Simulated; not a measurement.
**AcCl3 (P6_3/m):V_Cl-Be_Ac, thermodynamic levels from a 48-atom cell**

Wanted: the transition levels of a complex in AcCl3 (P6_3/m), from a cell of 48 host atoms with 1 site emptied and Be put on another atom's site.

Method: place-levels on PBEsol runs: charge-transition levels and formation energies with image-charge correction and potential alignment at the atomic sites.

### 1. The starting structure

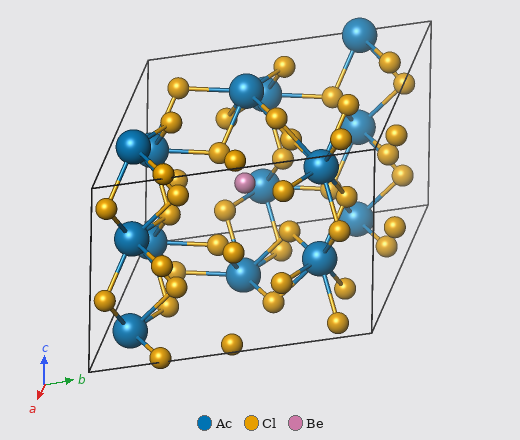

The cell as given, slightly off an axis (actinium blue, chlorine orange, beryllium pink). Bonds to atoms that aren't drawn are left out. Some periodic images of atoms are drawn too.

The cell holds 47 atoms: 11 Ac, 35 Cl and 1 Be. Its edges and angles: a = 13.170 Å, b = 13.170 Å, c = 8.994 Å, α = 90.0°, β = 90.0°, γ = 120.0°. It derives from AcCl3 (space group P6_3/m). Nearest the centre at fractional (0.464, 0.413, 0.625): Be29 at 1.50 Å, Cl20 at 2.86 Å, Cl44 at 2.86 Å, Cl8 at 2.91 Å, Cl32 at 2.91 Å, Ac27 at 3.80 Å, Ac3 at 3.80 Å, Cl38 at 3.81 Å.

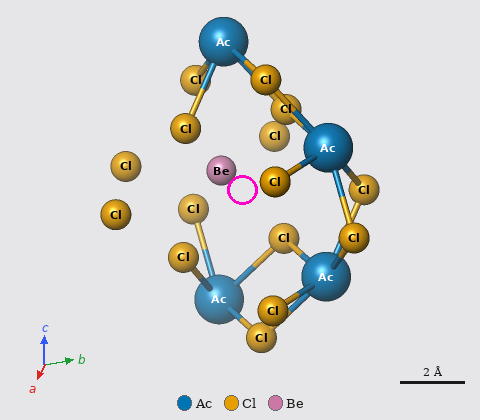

The atoms within 5 Å of the centre. A ring marks the centre wherever it is empty. Bonds to atoms that aren't drawn are left out.

As a file:

```xyz
47
Lattice="11.4055 6.5849 0.0000 -11.4055 6.5849 0.0000 0.0000 0.0000 8.9940" Properties=species:S:1:pos:R:3 pbc="T T T"
Ac   -3.8018    2.1950    3.3728
Ac    3.8018    2.1950    3.3728
Ac    0.0000    8.7799    3.3728
Ac   -7.6036    4.3900    1.1243
Ac    0.0000    4.3900    1.1243
Ac    7.6036    4.3900    1.1243
Cl   -5.6104    4.5883    3.3728
Cl    1.9933    4.5883    3.3728
Cl   -1.8085   11.1733    3.3728
Cl   -2.9770    4.0204    1.1243
Cl    4.6267    4.0204    1.1243
Cl    0.8248   10.6054    1.1243
Cl    1.8085    1.9966    1.1243
Cl   -1.9933    8.5816    1.1243
Cl    5.6104    8.5816    1.1243
Cl   -0.8248    2.5645    3.3728
Cl   -4.6267    9.1495    3.3728
Cl    2.9770    9.1495    3.3728
Cl   -8.7721    6.0170    3.3728
Cl   -1.1684    6.0170    3.3728
Cl    6.4352    6.0170    3.3728
Cl   -6.4352    7.1529    1.1243
Cl    1.1684    7.1529    1.1243
Cl    8.7721    7.1529    1.1243
Ac   -3.8018    2.1950    7.8698
Ac    3.8018    2.1950    7.8698
Ac    0.0000    8.7799    7.8698
Ac   -7.6036    4.3900    5.6213
Be    0.0000    4.3900    5.6213
Ac    7.6036    4.3900    5.6213
Cl   -5.6104    4.5883    7.8698
Cl    1.9933    4.5883    7.8698
Cl   -1.8085   11.1733    7.8698
Cl   -2.9770    4.0204    5.6213
Cl    4.6267    4.0204    5.6213
Cl    0.8248   10.6054    5.6213
Cl    1.8085    1.9966    5.6213
Cl   -1.9933    8.5816    5.6213
Cl    5.6104    8.5816    5.6213
Cl   -0.8248    2.5645    7.8698
Cl   -4.6267    9.1495    7.8698
Cl    2.9770    9.1495    7.8698
Cl   -8.7721    6.0170    7.8698
Cl   -1.1684    6.0170    7.8698
Cl    6.4352    6.0170    7.8698
Cl   -6.4352    7.1529    5.6213
Cl    8.7721    7.1529    5.6213
```

The host's dielectric constants go in as inputs: (3.43, 3.43, 3.72) for the electrons alone, (7.27, 7.27, 9.66) with the ions, from a response run on this crystal (DFPT, PBEsol) at that run's own cell.

The cell's shortest repeat is 9.0 Å.

### 2. The runs of each charge state

A transition level is the Fermi level at which two charge states cost the same, so each charge needs its own total energy, at its own relaxed structure.

Random displacements of about 0.08 Å break the site symmetry at the start, so that the relaxation can reach a distorted minimum if there is one. Forces are taken at one point at (¼, ¼, ¼). The cell holds 1 electron more than the neutral one, with a uniform background that keeps it neutral on the whole. The electron count is odd, so at least one spin is unpaired; this run locks the moment at 1 μB.

The sampling was tested on the host first: at the k-points planned (1x1x1 shifted 0.25 0.25 0.25) its energy lies 0.000 eV an atom from the dense-mesh value, under the bound of 0.02 eV set for this test; that bounds the host's error, not the defect's.

One state's input; the others differ in charge, spin, start and seed, and in occupations where the table says so.

qm1_M1.relax/input.yaml reads:

```yaml
crystal:
  lattice:
    - [11.40546705, 6.58494953, 0.0]
    - [-11.4054671, 6.58494944, 0.0]
    - [0.0, 0.0, 4.49702315]
  atoms:
    - { symbol: Ac, position: [0.0, 0.33333333, 0.75] }
    - { symbol: Ac, position: [0.33333333, 0.0, 0.75] }
    - { symbol: Ac, position: [0.66666667, 0.66666667, 0.75] }
    - { symbol: Ac, position: [0.0, 0.66666667, 0.25] }
    - { symbol: Ac, position: [0.33333333, 0.33333333, 0.25] }
    - { symbol: Ac, position: [0.66666667, 0.0, 0.25] }
    - { symbol: Cl, position: [0.10244526, 0.59434648, 0.75] }
    - { symbol: Cl, position: [0.43577859, 0.26101315, 0.75] }
    - { symbol: Cl, position: [0.76911192, 0.92767981, 0.75] }
    - { symbol: Cl, position: [0.17476544, 0.43577859, 0.25] }
    - { symbol: Cl, position: [0.50809878, 0.10244526, 0.25] }
    - { symbol: Cl, position: [0.84143211, 0.76911192, 0.25] }
    - { symbol: Cl, position: [0.23088808, 0.07232019, 0.25] }
    - { symbol: Cl, position: [0.56422141, 0.73898685, 0.25] }
    - { symbol: Cl, position: [0.89755474, 0.40565352, 0.25] }
    - { symbol: Cl, position: [0.15856789, 0.23088808, 0.75] }
    - { symbol: Cl, position: [0.49190122, 0.89755474, 0.75] }
    - { symbol: Cl, position: [0.82523456, 0.56422141, 0.75] }
    - { symbol: Cl, position: [0.07232019, 0.84143211, 0.75] }
    - { symbol: Cl, position: [0.40565352, 0.50809878, 0.75] }
    - { symbol: Cl, position: [0.73898685, 0.17476544, 0.75] }
    - { symbol: Cl, position: [0.26101315, 0.82523456, 0.25] }
    - { symbol: Cl, position: [0.59434648, 0.49190122, 0.25] }
    - { symbol: Cl, position: [0.92767981, 0.15856789, 0.25] }
  supercell: [1, 1, 2]
  defects: [{ vacancy: 46 }, { substitution: { at: 28, symbol: Be } }]
total_charge: -1
basis:
  ecutwfc: 420
  xc_grid: 2
hamiltonian:
  xc: pbesol
kpoints:
  mp_grid: { grid: [1, 1, 1], shift: [0.25, 0.25, 0.25] }
magnetization:
  spin_polarized: true
  initial_magnetization: 1
  spin_locking: { lock_magnetization: hard }
scf:
  occupations: { method: fixed }
  max_iter: 60
output:
  forces: true
  charged_corrections:
    epsilon: [3.43, 3.43, 3.72]
    static_epsilon: [7.27, 7.27, 9.66]
    defect_position: [0.46384, 0.412617, 0.625]
relax:
  f_tol: 0.02
  max_steps: 80
  random_displacement: { amplitude: 0.08, seed: 6676 }
checkpoint:
  write: "../qm1_M1.relax.run"
  compress: false
  write_wavefunctions: true
  write_every: 100000
```

On the command line:

```
> dft run input.yaml --threads 4 --pin off --max-ram 7536MiB --backend cpu --events-out ev --progress --plain --runs-dir out
```

The run of this state that the levels use, under PBEsol:

qm1_M1.point/input.yaml reads:

```yaml
crystal:
  checkpoint: "../qm1_M1.relax.run"
  host: checkpoint
total_charge: -1
basis:
  ecutwfc: 420
  xc_grid: 2
hamiltonian:
  xc: pbesol
kpoints:
  mp_grid: { grid: [1, 1, 1], shift: [0.25, 0.25, 0.25] }
magnetization:
  spin_polarized: true
  initial_magnetization: 1
  spin_locking: { lock_magnetization: hard }
scf:
  occupations: { method: fermi_dirac, width: 0.01 }
  max_iter: 60
output:
  forces: true
  eigenvalues: true
  charged_corrections:
    epsilon: [3.43, 3.43, 3.72]
    static_epsilon: [7.27, 7.27, 9.66]
    defect_position: [0.46384, 0.412617, 0.625]
  eigenstates: { localisation: true }
  populations: true
  efg: {}
checkpoint:
  read: "../qm1_M1.relax.run"
  write: "../qm1_M1.point.run"
  compress: false
  write_wavefunctions: false
  write_every: 100000
```

Relaxations under PBEsol at one point at (¼, ¼, ¼); times on 4 threads of Arm Neoverse V2, shared host:

| charge | moment (μB) | occupations | outcome | steps | largest displacement against the far atoms (Å) | time |
| --- | --- | --- | --- | --- | --- | --- |
| −1 | 1 | fixed | converged | 20 | 1.90 | 12 min |
| 0 | 0 | fixed | converged | 17 | 1.99 | 4.8 min |
| 0 | 2 | fixed | not converged | - | - | 2.4 min |
| 0 | 2 | fermi-dirac | converged | 23 | 1.93 | 19 min |
| +1 | 1 | fixed | converged | 26 | 1.98 | 18 min |

Single points under PBEsol at one point at (¼, ¼, ¼); times on 4 threads of Arm Neoverse V2, shared host:

| charge | moment (μB) | occupations | outcome | time |
| --- | --- | --- | --- | --- |
| −1 | 1 | fermi-dirac | converged | 38 s |
| 0 | 0 | fermi-dirac | converged | 19 s |
| 0 | 2 | fermi-dirac | converged | 40 s |
| +1 | 1 | fermi-dirac | converged | 38 s |

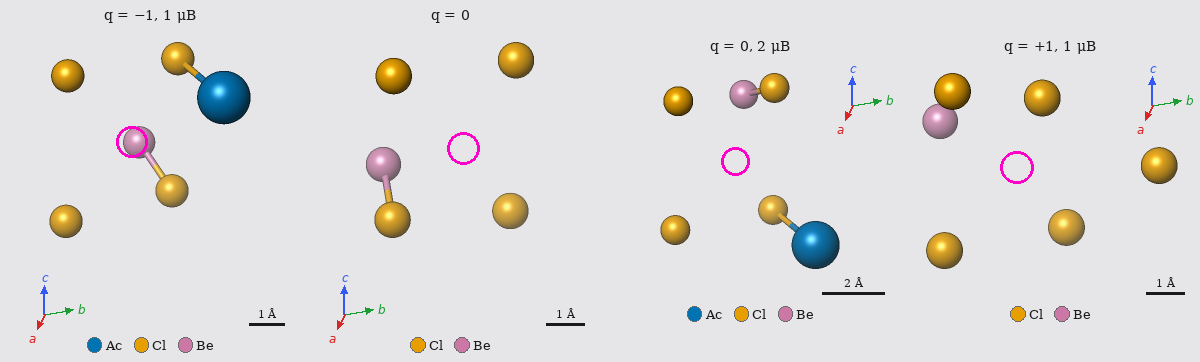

The structures near the centre after relaxation with PBEsol, by charge. A ring marks the centre wherever it is empty. Bonds to atoms that aren't drawn are left out.

Distances (Å) from the ideal centre to the nearest atoms after relaxation with PBEsol:

| charge | moment (μB) | 1. | 2. | 3. | 4. | 5. | 6. |
| --- | --- | --- | --- | --- | --- | --- | --- |
| −1 | 1 | Cl 2.63 | Be 2.76 | Cl 2.77 | Cl 3.05 | Cl 3.10 | Ac 3.77 |
| 0 | 0 | Cl 2.74 | Cl 2.77 | Cl 2.80 | Be 2.92 | Cl 3.00 | Cl 3.80 |
| 0 | 2 | Cl 2.71 | Cl 2.75 | Be 2.79 | Cl 2.98 | Cl 3.02 | Ac 3.77 |
| +1 | 1 | Cl 1.98 | Cl 2.74 | Cl 2.97 | Cl 3.13 | Be 3.40 | Cl 3.73 |

### 3. place-levels, PBEsol

A charged cell interacts with its images and the background, and its potential has another zero than the host's. place-levels removes the first by a point-charge model, screened by the static dielectric constant since the ions have relaxed around the charge, and the second by comparing potentials at atoms far from the defect.

The host is a run of the defect-free crystal in the same cutoffs, grids and k-points, so that basis and sampling errors cancel in part in the differences. Its band edges come from a run of the primitive cell that searches the zone for them. The host is run in a cell of 24 atoms on a matching mesh. Chemical potentials are energies per atom of Cl (Cl2 molecule), Ac (Fm-3m) and Be (hcp), run with the same functional and cutoff.

levels.point.yaml reads:

```yaml
host:
  run: host.point.run
  levels_from: { run: edges.point.run }
states: [qm1_M1.point.run, q0.point.run, q0_M2.point.run, qp1_M1.point.run]
geometry_from:
  qm1_M1.point.run: qm1_M1.relax.run
  q0.point.run: q0.relax.run
  q0_M2.point.run: q0_M2.relax_smeared.run
  qp1_M1.point.run: qp1_M1.relax.run
  host.point.run: host.relax.run
chemical_potentials:
  Cl:
    energy: -1060.711994
    dataset: "<sha256 of the dataset>"
  Ac:
    energy: -15858.34935
    dataset: <sha256 of the dataset>
  Be:
    energy: -90.352386
    dataset: <sha256 of the dataset>
epsilon: [3.43, 3.43, 3.72]
static_epsilon: [7.27, 7.27, 9.66]
vertical:
  - { from: qm1_M1.point.run, to: qm1_M1.point_neutral.run }
  - { from: qp1_M1.point.run, to: qp1_M1.point_neutral.run }
```

On the command line:

```
> dft place-levels levels.point.yaml -- --threads 4 --pin off --max-ram 7536MiB
```

Numbers of over 12 decimals in the logs are rounded to 6 here.

Output:

```text
[... repeated set-up lines and file paths are left out, and long positions are rounded to six places ...]
(+1/0) 0.098 eV above the valence edge, 4.844 eV under the conduction edge
(0/-1) 4.809 eV above the valence edge, 0.134 eV under the conduction edge
formation energy of charge +1: +8.099 eV with the Fermi level at the valence edge
formation energy of charge 0: +8.197 eV with the Fermi level at the valence edge
formation energy of charge -1: +13.006 eV with the Fermi level at the valence edge
vertical -1 to 0: no energy, since no alignment is typed
  the change from vertical[0].from (qm1_M1.point.run) to vertical[0].to (qm1_M1.point_neutral.run): by its potential at epsilon [3.43, 3.43, 3.72] it stands at 0.657 0.626 0.614, with an rms radius of about 1.4 Å (0.5 0.5 1.2 Å across the planes of the cell's [...]
vertical +1 to 0: no energy, since no alignment is typed
  the change from vertical[1].from (qp1_M1.point.run) to vertical[1].to (qp1_M1.point_neutral.run): by its potential at epsilon [3.43, 3.43, 3.72] it stands at 0.461 0.340 0.886, with an rms radius of about 1.9 Å (0.0 1.9 0.0 Å across the planes of the cell's [...]
  edges by pbesol of host.levels_from (edges.point.run), its mesh sampled to repeats of 26.98 Å (the valence edge +0.082 eV and the conduction edge -0.323 eV from those of the host's own run), gap 4.943 eV; the host is sampled to repeats of 15.95 Å
  the defect's cells are sampled to repeats of 15.95 Å, like sampling
  charge +1: -211777.8979 eV with its correction of -0.476 eV, at epsilon [7.27, 7.27, 9.66], aligned at sites: -0.6932 eV, mean over 34 atomic sites at or beyond 4.50 Å from the defect at [0.4638, 0.4126, 0.6250], with +0.015668 for the charge's moments and [...]
  charge 0: +0.000 eV for its dipole among its images, +0.261 omitted
  charge -1: -211763.2503 eV with its correction of +0.820 eV, at epsilon [7.27, 7.27, 9.66], aligned at sites: -0.6034 eV, mean over 34 atomic sites at or beyond 4.50 Å from the defect at [0.4638, 0.4126, 0.6250], with -0.012782 for the charge's moments and [...]
  charge 0: states[2] (q0_M2.point.run) stands 4.359 eV higher, with a moment of 2.00 μB against 0.00
  states[2] (q0_M2.point.run): levels filled in part (TS 0.002 eV): its energy is of no whole electron's
  of states[3] (qp1_M1.point.run): its alignment with the host at atomic sites is doubtful: a part of the defect, Be at [0.1797, 0.1927, 0.6243], stands 3.40 Å off the defect's place or the host's site by it, at or past 2.68 Å (0.6 of the 4.50 Å from which on [...]
  of states[1] (q0.point.run): its alignment with the host at atomic sites is doubtful: a part of the defect, Be at [0.2726, 0.2050, 0.4838], stands 2.92 Å off the defect's place or the host's site by it, at or past 2.68 Å (0.6 of the 4.50 Å from which on the [...]
  of states[0] (qm1_M1.point.run): its alignment with the host at atomic sites is doubtful: a part of the defect, Be at [0.2659, 0.3913, 0.4899], stands 2.76 Å off the defect's place or the host's site by it, at or past 2.68 Å (0.6 of the 4.50 Å from which on [...]
  of states[2] (q0_M2.point.run): its alignment with the host at atomic sites is doubtful: a part of the defect, Be at [0.2637, 0.3925, 0.7599], stands 2.79 Å off the defect's place or the host's site by it, at or past 2.68 Å (0.6 of the 4.50 Å from which on [...]
  of vertical[0].from (qm1_M1.point.run): stability_check_not_made
  of vertical[1].from (qp1_M1.point.run): stability_check_not_made
```

The job ended after 0.29 s (4 threads of Arm Neoverse V2, shared host).

Levels between the charges placed, in eV above the valence top:

|  | gap (eV) | (+1/0) | (0/−1) |
| --- | --- | --- | --- |
| PBEsol | 4.94 | 0.10 | 4.81 |

Corrections by state:

| charge | moment (μB) | image terms and alignment (eV) | band filling (eV) | ε used | over the lowest of its charge, as the program ranks them, band filling apart (eV) |
| --- | --- | --- | --- | --- | --- |
| +1 | 1.0 | -0.476 | - | principal values (7.27, 7.27, 9.66) | 0.000 |
| 0 | 0.0 | 0.000 | - | - | 0.000 |
| −1 | 1.0 | 0.820 | - | principal values (7.27, 7.27, 9.66) | 0.000 |
| 0 | 2.0 | 0.000 | - | - | 4.359 |

The charged structures listed were also run neutral, and place-levels reads from each pair, by the potential or the spins, how wide the charge is by which they differ; that can be the carrier of either run.

| charge | rms radius (Å) | spread where it is widest against the cell (Å) | wide from (Å) | reading |
| --- | --- | --- | --- | --- |
| +1 | 1.9 | 1.90 | 1.98 | narrow |
| −1 | 1.4 | 1.24 | 1.56 | narrow |

The neutral runs of these pairs need not share the spin of the lowest neutral state, and very wide values only mean spread over the cell.

From the program's caveats on the states, each cut to its opening words:

- charge +1 (1 μB): its alignment with the host at atomic sites is doubtful: a part of the defect, Be at [0.1797, 0.1927, 0.6243], stands 3.40 Å off the defect's place or the [...]
- charge +1 (1 μB), −1 (1 μB), 0 (2 μB): flagged: stability check not made
- charge 0: its alignment with the host at atomic sites is doubtful: a part of the defect, Be at [0.2726, 0.2050, 0.4838], stands 2.92 Å off the defect's place or the [...]
- charge 0: its alignment with the host at atomic sites is doubtful: the mean over the far sites moves by +0.0610 eV from their farther parts to their nearer, more than [...]
- charge 0: the far atoms show a dipole or second moment of the defect's charge, for which the correction takes or leaves out 0.261 eV: further moments aren't read, and [...]
- charge −1 (1 μB): its alignment with the host at atomic sites is doubtful: a part of the defect, Be at [0.2659, 0.3913, 0.4899], stands 2.76 Å off the defect's place or the [...]
- charge 0 (2 μB): its alignment with the host at atomic sites is doubtful: a part of the defect, Be at [0.2637, 0.3925, 0.7599], stands 2.79 Å off the defect's place or the [...]
- charge 0 (2 μB): its moments are held at its close (magnetization.spin_locking), by a field of 2.186 eV a Bohr magneton, and its energy and levels are of the state that this [...]

Chemical potentials of the elements' reference phases, run alike. Formation energy by charge state (elemental references; gap 4.94 eV):

| charge | at valence top (eV) | at conduction bottom (eV) | correction included (eV) |
| --- | --- | --- | --- |
| +1 | 8.10 | 13.04 | -0.48 |
| 0 | 8.20 | 8.20 | 0.00 |
| −1 | 13.01 | 8.06 | 0.82 |

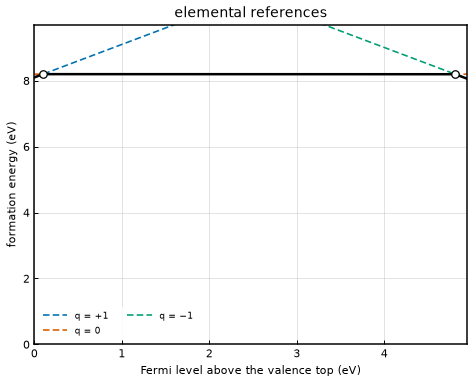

Formation energy against Fermi level; the thick line follows the lowest charge state and circles mark the transition levels.

The charge transition levels (eV, zero at the valence-band top of the host):

|  | conduction bottom | valence top |
| --- | --- | --- |
| V_Cl-Be_Ac | 4.94 | 0.00 |

|  | level | energy (eV) |
| --- | --- | --- |
| V_Cl-Be_Ac | (+1/0) | 0.10 |
| V_Cl-Be_Ac | (0/−1) | 4.81 |

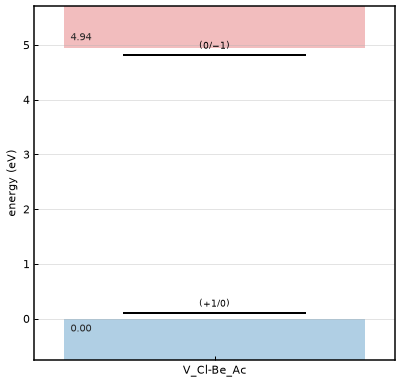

Charge transition levels. Shaded: valence and conduction bands.

### 4. A changed set-up

In this try the input is made faulty on purpose, to show what that does.

Another version of the file is tried.

levels.try0.yaml, as its differences from levels.point.yaml of step 3:

```diff
@@ -11,11 +11,5 @@
 chemical_potentials:
-  Cl:
-    energy: -1060.711994
-    dataset: "<sha256 of the dataset>"
-  Ac:
-    energy: -15858.34935
-    dataset: <sha256 of the dataset>
-  Be:
-    energy: -90.352386
-    dataset: <sha256 of the dataset>
+  Cl: -1060.711994
+  Ac: -15858.34935
+  Be: -90.352386
 epsilon: [3.43, 3.43, 3.72]
```

On the command line:

```
> dft place-levels levels.try0.yaml -- --threads 4 --pin off --max-ram 7536MiB
```

Output:

```text
Error: YAML parse error: error: line 12 column 3: chemical_potentials.Be: expected a mapping of `energy` and `dataset` (the content sha256 that the runs behind the energy print of the element's pseudopotential file), got a number
  --> <input>:12:3
   |
10 |   host.point.run: host.relax.run
11 | chemical_potentials:
12 |   Cl: -1060.711994
   |   ^ chemical_potentials.Be: expected a mapping of `energy` and `dataset` (the content sha256 that the runs behind the energy print of the element's pseudopotential file), got a number
13 |   Ac: -15858.34935
14 |   Be: -90.352386
   |
```

The job ended after 0.01 s (4 threads).

The change: chemical potentials as bare numbers.

The command refused this file.

### 5. Results

```json
{
  "gap of the host": "4.94 eV (PBEsol)",
  "level (plus 1/0)": "0.10 eV above the valence top",
  "level (0/minus 1)": "4.81 eV above the valence top",
  "lowest of the charges placed, just above the valence top (0.02 eV)": "+1",
  "lowest of the charges placed, just below the conduction bottom (0.02 eV)": "−1",
  "lowest formation energy at mid-gap of the charges run, elemental references": "8.20 eV"
}
```

In words: Of the charges placed (−1, 0 and +1), the lowest changes at 0.10 eV (+1/0) and 4.81 eV (0/−1) above the valence top, in a gap of 4.94 eV. (+1/0) and (0/−1) lie nearer to a band edge than the share of the finite-size correction in them (0.48 and 0.82 eV), and that correction holds for a localised charge alone. (+1/0) and (0/−1) lie 0.10 and 0.13 eV from a band edge, less than the doubt on such levels. Charges above +1 and below −1 were not placed, so these runs say nothing of levels that involve them. States placed: +1 at 1 μB; 0 at 0 μB and 2 μB; −1 at 1 μB. Other spin states or structures, where not listed, weren't placed. Be is taken at its element; compounds, which aren't counted here, bound the chemical potentials and would shift these formation energies. The program doubts the alignment of potentials for at least one state, a sign that the cell is small. What this leaves open: one k-point off the zone centre stands for the whole zone; the images are only 9.0 Å apart; PBEsol makes the gap too small and tends to spread out bound carriers; where a gas molecule sets a chemical potential or the host's formation energy, its binding is uncorrected; spin–orbit coupling, which can matter with heavy atoms, is left out.

[Logs are printed without paths, hosts, clocks, repeated set-up lines and the standing remarks that a program may print on its own settings, such as how far it seeks lower states.]

[Hosts, paths, dates, database ids (printed as entryN), source tags and the programs' standing remarks are cut or masked in the printed files.]

[Where a table of states has a column of steps, it counts the stored structures, which are thinned; the runs took as many ionic steps or more.]

[A defect's name tells the site on which it was built; relaxed atoms can leave that site.]

[For some hosts the program warned that the k-mesh of the response run may be too coarse for force constants and the static dielectric constant; such warnings are not shown here.]
